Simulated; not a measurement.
C12H10F2W: single-point calculation

System: C12H10F2W (W(C6H5F)2), multiplicity 3.
Method: UKS PBE0-D4/def2-SVP.

The geometry comes from this level: r2SCAN-D4/def2-SVP.

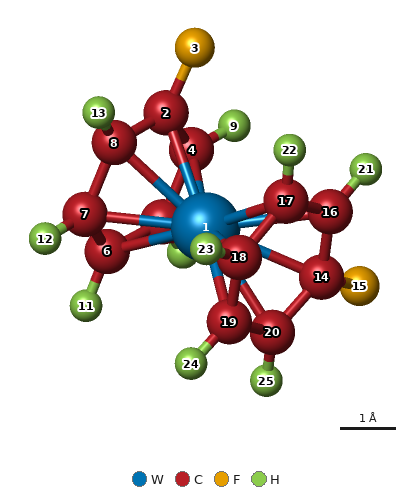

Fig. 1: The input geometry (ball-and-stick view, seen at a tilt; atoms are numbered from 1 in the order of the input). Sticks mark near contacts.

## The input
```yaml
crystal:
  periodic: [false, false, false]
  atoms:
    - {symbol: W, position_ang: [0.098138, -0.009538, 0.000296]}
    - {symbol: C, position_ang: [-0.826003, 1.141296, 1.815493]}
    - {symbol: F, position_ang: [-1.622734, 2.221422, 1.789683]}
    - {symbol: C, position_ang: [-1.426713, -0.139146, 1.794338]}
    - {symbol: C, position_ang: [-0.551808, -1.305015, 1.757937]}
    - {symbol: C, position_ang: [0.859161, -1.143615, 1.825320]}
    - {symbol: C, position_ang: [1.439724, 0.164351, 1.782140]}
    - {symbol: C, position_ang: [0.574236, 1.339707, 1.801387]}
    - {symbol: H, position_ang: [-2.511619, -0.229788, 1.732220]}
    - {symbol: H, position_ang: [-0.990444, -2.302600, 1.695507]}
    - {symbol: H, position_ang: [1.507194, -2.023181, 1.792150]}
    - {symbol: H, position_ang: [2.523706, 0.291435, 1.770168]}
    - {symbol: H, position_ang: [0.978659, 2.352519, 1.772069]}
    - {symbol: C, position_ang: [-1.042792, -0.941356, -1.817458]}
    - {symbol: F, position_ang: [-2.049090, -1.829839, -1.794939]}
    - {symbol: C, position_ang: [-1.359606, 0.436553, -1.799984]}
    - {symbol: C, position_ang: [-0.257897, 1.391107, -1.758637]}
    - {symbol: C, position_ang: [1.087921, 0.935221, -1.822093]}
    - {symbol: C, position_ang: [1.378792, -0.465537, -1.779310]}
    - {symbol: C, position_ang: [0.284512, -1.430974, -1.799281]}
    - {symbol: H, position_ang: [-2.400673, 0.755159, -1.740356]}
    - {symbol: H, position_ang: [-0.475725, 2.458933, -1.696933]}
    - {symbol: H, position_ang: [1.906827, 1.658278, -1.787237]}
    - {symbol: H, position_ang: [2.411400, -0.818826, -1.764414]}
    - {symbol: H, position_ang: [0.464832, -2.506566, -1.768074]}
basis:
  gaussian: {orbitals: def2-SVP, initial_orbitals: start.molden}
magnetization: {spin_polarized: true, initial_magnetization: 2}
hamiltonian: {xc: pbe0, dispersion: d4}
scf: {omitted_lower_state_checks: [starts]}
output: {orbitals: {seedname: orbitals}}
```

Hardware: 4 threads of Arm Neoverse V2, 23 GiB of memory available, shared host.

Command:
```bash
dft run in.yaml --threads 4 --pin off --events-out ev --progress --plain --max-ram 6963MiB
```

## Output
```
Functional definition: PBE0
  name "PBE0"
  cite "Adamo & Barone, J. Chem. Phys. 110, 6158 (1999) doi:10.1063/1.478522"
  cite "Perdew, Burke & Ernzerhof, Phys. Rev. Lett. 77, 3865 (1996) doi:10.1103/PhysRevLett.77.3865"
  parent pbe
  parameter a = 0.25
  parameter kappa = 0.804
  parameter beta = 0.06672455060314922
  exchange = (1 - a)*pbe_x(kappa = kappa, mu = beta*pi^2/3) + a*exact_x
  correlation = pbe_c(beta = beta)
these checks for a lower state are left out or cut short: starts
3119 factors; their error is unknown
mean field evaluation 1: about -19831.1890 eV, gradient 7.8e0 eV
mean field evaluation 2: about -19831.4586 eV, gradient 2.7e-1 eV
mean field evaluation 4: about -19831.4569 eV, gradient 2.5e-3 eV
mean field -19831.45692568 eV, -728.7925997746 hartree, gradient 3.0e-5 eV, S^2 2.011253; 0 other end points of the search recorded, 0 dependent functions left out
reference -19831.45697042 eV, -728.7926014184 hartree; 58, 56 occupied and 220, 222 virtual orbitals, 3119 factors
Total energy: -19832.30529106 eV, -728.8237766271 hartree
Checks for a lower state left out: starts
```

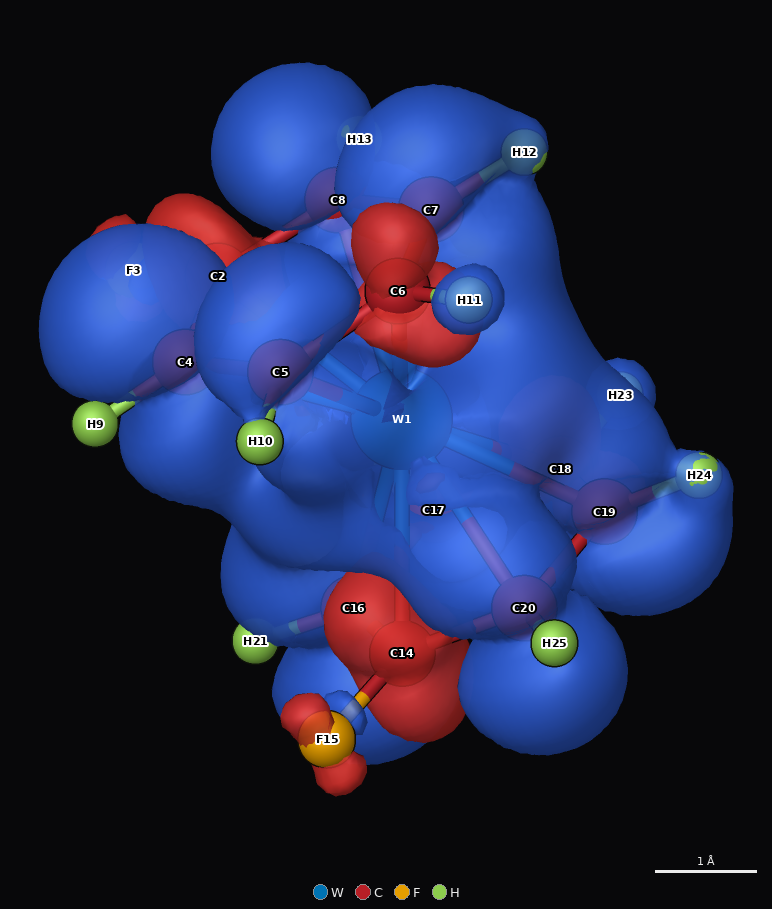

Fig. 2: Isosurfaces of the spin density at +0.006 (blue) and −0.006 e/Å³ (red), seen at an oblique angle. The unpaired spin (2 electrons) lies mostly on W1 (about 0.8), C4 (about 0.2), C16 (about 0.2), C20 (about 0.1) and C8 (about 0.1), in electrons by Hirshfeld's partition.

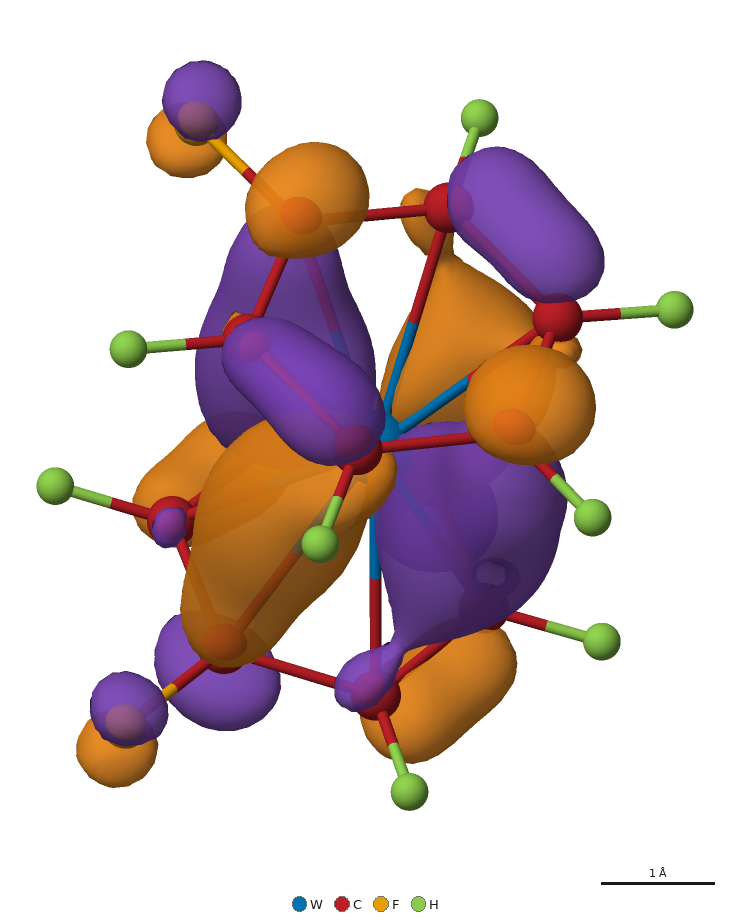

Fig. 3: The HOMO (β) at ±0.1 Å⁻³ᐟ² (orange and purple are the two phases), seen at an oblique angle. Its weight (Hirshfeld) is mainly on W1 (50 %). Its energy is −5.35 eV.

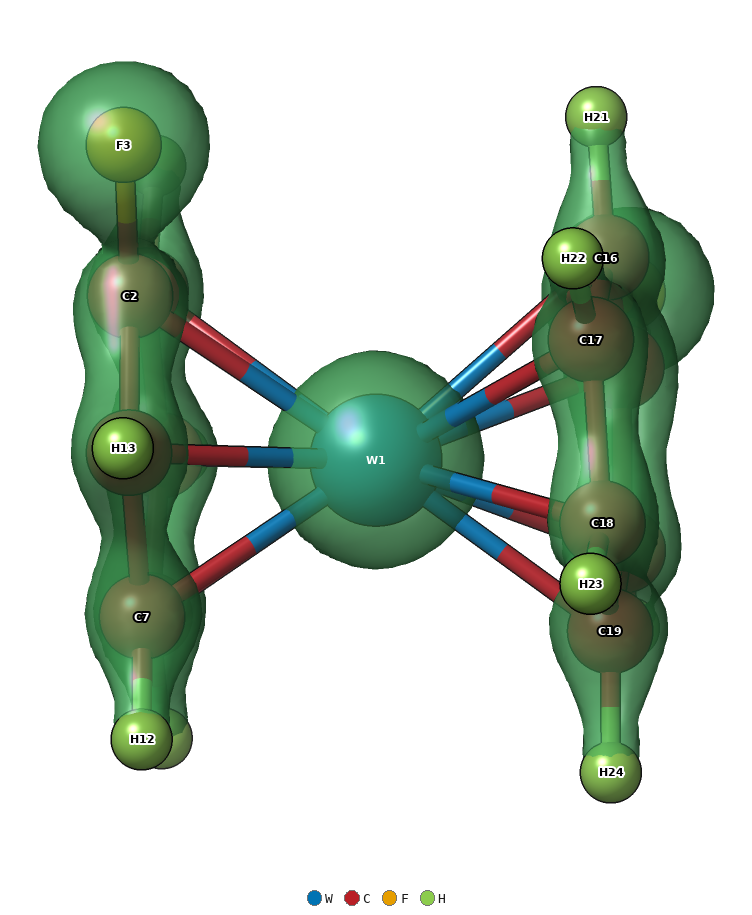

Fig. 4: Isosurface of the total electron density at 1.5 e/Å³ (green), seen from the side. At this value the surface falls into three separate pieces. It is pinched off along the C–W (2.24 Å) contacts. On the grid the lowest density along these lines, outside the cores, is 1.7 e/Å³ (C–F, 1.34 Å), 2 e/Å³ (C–C, 1.41 Å), 0.56 e/Å³ (C–W, 2.24 Å) and 1.8 e/Å³ (C–H, 1.09 Å).

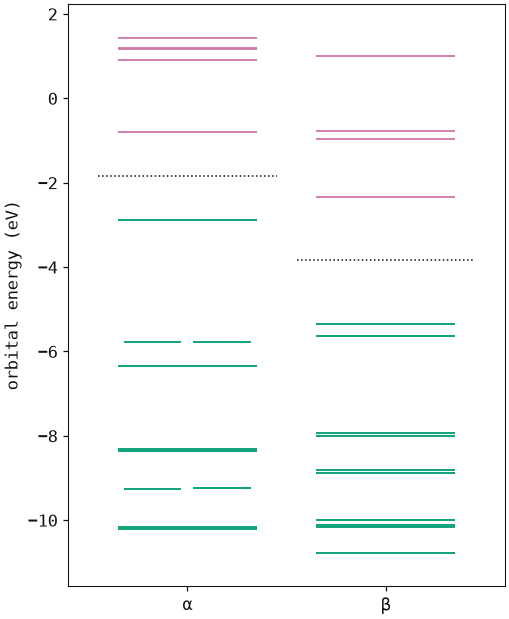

Fig. 5: Orbital energies near the frontier for α and β spins; the dotted line parts filled from empty levels, and levels within 0.02 eV of each other stand side by side. α: highest filled −2.90 eV, lowest empty −0.81 eV, 2.09 eV apart; β: highest filled −5.35 eV, lowest empty −2.34 eV, 3.01 eV apart.

## Results in brief

| quantity | value |
| --- | --- |
| outcome | converged |
| total energy | −19832.3053 eV |
| mean-field energy | −19831.4570 eV |
| dispersion energy | −0.8483 eV |
| ⟨S²⟩ | 2.011 |
| SCF solution under orbital rotations | stable |
| HOMO (either spin) | −2.90 eV |
| LUMO (either spin) | −2.34 eV |
| wall time | 48 s (CPU time 3.1 min) |
| peak memory | 2 GiB |
